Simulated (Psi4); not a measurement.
**HF/3-21G run of CBrF3 (bromofluoroform)**

Aim: the vertical singlet–triplet gap of CBrF3 (bromofluoroform) at HF/3-21G, from 2 runs. 

The results are computed with Psi4 1.11.

**Measured values to compare with.**

NIST CCCBDB quotes, for the gas: dipole moment 0.64 D.

The runs below are set against these values where they give the same quantity.

### 1 The system as given

The species is CBrF3 (5 atoms), meant as a singlet with charge 0. SMILES: `FC(F)(F)Br`. Geometry: relaxed at PBE0-D4/def2-TZVP.

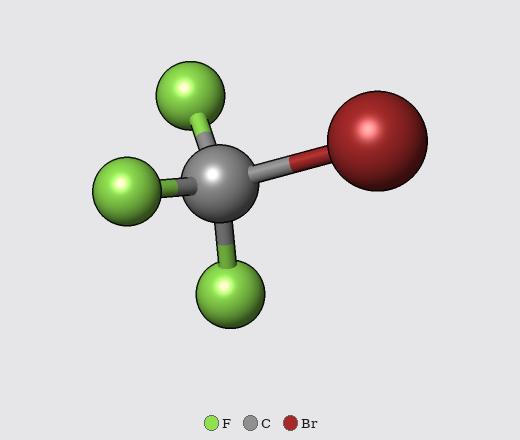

The structure, seen from a chosen angle (fluorine green, carbon grey, bromine red).

### 2 A single-point energy at HF/3-21G

File input.json:

```json
{
 "schema_name": "qcschema_input",
 "schema_version": 1,
 "molecule": {
  "schema_name": "qcschema_molecule",
  "schema_version": 2,
  "symbols": ["F", "C", "F", "F", "Br"],
  "geometry": [0.06991987, 0.10202631, 2.57469515, 0.07710083, -0.17650042, 0.09431623, -1.33002704, -2.15116973, -0.49775386, 2.41786678, -0.6009896, -0.66096951, -1.23486043, 2.82665234, -1.51025022],
  "molecular_charge": 0,
  "molecular_multiplicity": 1,
  "fix_symmetry": "c1",
  "fix_com": true,
  "fix_orientation": true
 },
 "driver": "energy",
 "model": {
  "method": "hf",
  "basis": "3-21G"
 },
 "keywords": {
  "puream": true,
  "e_convergence": 1e-09,
  "d_convergence": 1e-08,
  "scf_type": "pk",
  "scf_properties": ["MAYER_INDICES", "MULLIKEN_CHARGES", "DIPOLE"]
 }
}
```

Command:

```sh
$ psi4 --qcschema input.json -n 1 --memory 2200MB
```

stdout:

```text
[...]
  Running in c1 symmetry.
[...]
  Nuclear repulsion =  368.321308414736336
[...]
  Multiplicity = 1
[...]
  Nalpha       = 34
  Nbeta        = 34
[...]
    Number of basis functions: 58
[...]
   @RHF iter   1: -2894.15967589590400   -1.70872e+00   1.15444e-02 ADIIS/DIIS
[...]
   @RHF iter  10: -2894.39982552635138   -1.22782e-11   7.24846e-09 DIIS
[...]
    Orbital Energies [Eh]
    ---------------------
    Doubly Occupied:
       1A   -486.819773     2A    -64.829038     3A    -58.017443
       4A    -58.015264     5A    -58.015264     6A    -26.245580
       7A    -26.244476     8A    -26.244476     9A    -11.527892
      10A     -9.822647    11A     -7.405293    12A     -7.393141
      13A     -7.393141    14A     -3.135125    15A     -3.129741
      16A     -3.129741    17A     -3.116233    18A     -3.116233
      19A     -1.776097    20A     -1.667975    21A     -1.667974
      22A     -1.099077    23A     -0.947073    24A     -0.846388
      25A     -0.846387    26A     -0.812138    27A     -0.719546
      28A     -0.719545    29A     -0.677956    30A     -0.677955
      31A     -0.665671    32A     -0.537609    33A     -0.453721
      34A     -0.453721
[...]
  @RHF Final Energy: -2894.39982552635138
   => Energetics <=
    Nuclear Repulsion Energy =            368.3213084147363361
    One-Electron Energy =               -4769.1036042240393726
    Two-Electron Energy =                1506.3824702829515445
    Total Energy =                      -2894.3998255263513784
[...]
 Multipole Moments:
 ------------------------------------------------------------------------------------
     Multipole            Electronic (a.u.)      Nuclear  (a.u.)        Total (a.u.)
 ------------------------------------------------------------------------------------
 L = 1.  Multiply by 2.5417464519 to convert [e a0] to [Debye]
 Dipole X            :         32.2204877          -32.3376736           -0.1171859
 Dipole Y            :        -73.7544019           74.0226322            0.2682303
 Dipole Z            :         39.4058032          -39.5491143           -0.1433111
 Magnitude           :                                                    0.3259112
[...]
  Mulliken Charges: (a.u.)
   Center  Symbol    Alpha    Beta     Spin     Total
       1     F     4.68331  4.68331  0.00000 -0.36663
       2     C     2.54445  2.54445  0.00000  0.91111
       3     F     4.68331  4.68331  0.00000 -0.36663
       4     F     4.68331  4.68331  0.00000 -0.36663
       5    BR    17.40561 17.40561  0.00000  0.18878
   Total alpha = 34.00000, Total beta = 34.00000, Total charge =  0.00000
  Mayer Bond Indices:
[...]
```

The result, in JSON:

```text
{
 "driver": "energy",
 "model": {
  "method": "hf",
  "basis": "3-21G"
 },
 "success": true,
 "return_result": -2894.3998255263514,
 "properties": {
  "calcinfo_nbasis": 58,
  "calcinfo_nmo": 58,
  "calcinfo_nalpha": 34,
  "calcinfo_nbeta": 34,
  "calcinfo_natom": 5,
  "nuclear_repulsion_energy": 368.32130841473634,
  "return_energy": -2894.3998255263514,
  "scf_one_electron_energy": -4769.103604224039,
  "scf_two_electron_energy": 1506.3824702829515,
  "scf_dipole_moment": [-0.11718589313474581, 0.2682303499211258, -0.14331112194854256],
  "scf_total_energy": -2894.3998255263514,
  "scf_iterations": 10
 }
}
```

It took 1.4 s on 1 thread of Intel Xeon 6975P-C (Granite Rapids), shared host; peak memory 0.21 GiB.

### 3 The triplet

File job.dat:

```
memory 2200 MB

molecule {
  0 3
  F
  C 1 1.320815
  F 2 1.320811 1 108.8075
  F 2 1.320807 3 108.80662 1 118.40915
  Br 2 1.930939 4 110.12658 3 -120.79546
  symmetry c1
  no_reorient
  no_com
}

set basis 3-21G
set reference uhf
set puream true
set e_convergence 1e-09
set d_convergence 1e-08
set scf_type pk
set maxiter 100

e, wfn = energy("scf", return_wfn=True)
```

Command:

```sh
$ psi4 -n 1 job.dat job.out
```

job.out:

```text
[...]
  Running in c1 symmetry.
[...]
  Nuclear repulsion =  368.321292142667971
[...]
  Multiplicity = 3
[...]
  Nalpha       = 35
  Nbeta        = 33
[...]
    Number of basis functions: 58
[...]
   @UHF iter   1: -2894.07974341853514   -1.62878e+00   8.66133e-03 ADIIS/DIIS
[...]
   @UHF iter  15: -2894.19375804511037   -1.04592e-11   6.58036e-09 DIIS
[...]
   @S^2 Observed:                2.005698797E+00
[...]
    Orbital Energies [Eh]
    ---------------------
    Alpha Occupied:
       1A   -486.867659     2A    -64.876129     3A    -58.068345
       4A    -58.063531     5A    -58.060718     6A    -26.197974
       7A    -26.194298     8A    -26.191608     9A    -11.398541
      10A     -9.874247    11A     -7.462436    12A     -7.447013
      13A     -7.438962    14A     -3.184671    15A     -3.181711
      16A     -3.175691    17A     -3.165167    18A     -3.164872
      19A     -1.730495    20A     -1.624634    21A     -1.621022
      22A     -1.162760    23A     -0.934888    24A     -0.821242
      25A     -0.804582    26A     -0.802454    27A     -0.687862
      28A     -0.685502    29A     -0.637119    30A     -0.634937
      31A     -0.621677    32A     -0.588931    33A     -0.561056
      34A     -0.506711    35A     -0.250273
[...]
  @UHF Final Energy: -2894.19375804511037
   => Energetics <=
    Nuclear Repulsion Energy =            368.3212921426679713
    One-Electron Energy =               -4769.1063294811729065
    Two-Electron Energy =                1506.5912792933943365
    Total Energy =                      -2894.1937580451103713
  UHF NO Occupations:
  HONO-2 :   33  A 1.9981728
  HONO-1 :   34  A 1.0000000
[...]
 Multipole Moments:
 ------------------------------------------------------------------------------------
     Multipole            Electronic (a.u.)      Nuclear  (a.u.)        Total (a.u.)
 ------------------------------------------------------------------------------------
 L = 1.  Multiply by 2.5417464519 to convert [e a0] to [Debye]
 Dipole X            :          5.1171059           -4.3224700            0.7946359
 Dipole Y            :          3.0524327           -2.5763501            0.4760825
 Dipole Z            :          2.1838772           -1.8441967            0.3396805
 Magnitude           :                                                    0.9866527
[...]
```

It took 1.3 s on 1 thread of Intel Xeon 6975P-C (Granite Rapids), shared host; peak memory 0.22 GiB.

### 4 Summary of results

At HF/3-21G:

```
                                        quantity           value
                           singlet: total energy  -2894.39983 Eh
                          singlet: dipole moment          0.83 D
                            singlet: HOMO energy       -12.35 eV
                            singlet: LUMO energy         3.48 eV
                          singlet: HOMO–LUMO gap        15.83 eV
                           triplet: total energy  -2894.19376 Eh
                          triplet: dipole moment          2.51 D
     triplet: HOMO energy (highest over α and β)        -6.81 eV
      triplet: LUMO energy (lowest over α and β)        -2.35 eV
                                   triplet: ⟨S²⟩           2.006
vertical energy of the triplet above the singlet        5.607 eV
```

**Reading.** At this shape the triplet lies 5.61 eV (129 kcal/mol) above the singlet. Mulliken charges (singlet) run from -0.37 on F1 to +0.91 on C2; they depend strongly on the basis. At HF/3-21G: Experiment gives 0.64 D for the dipole moment (NIST CCCBDB), so the computed value is 0.19 D (29 %) too high.
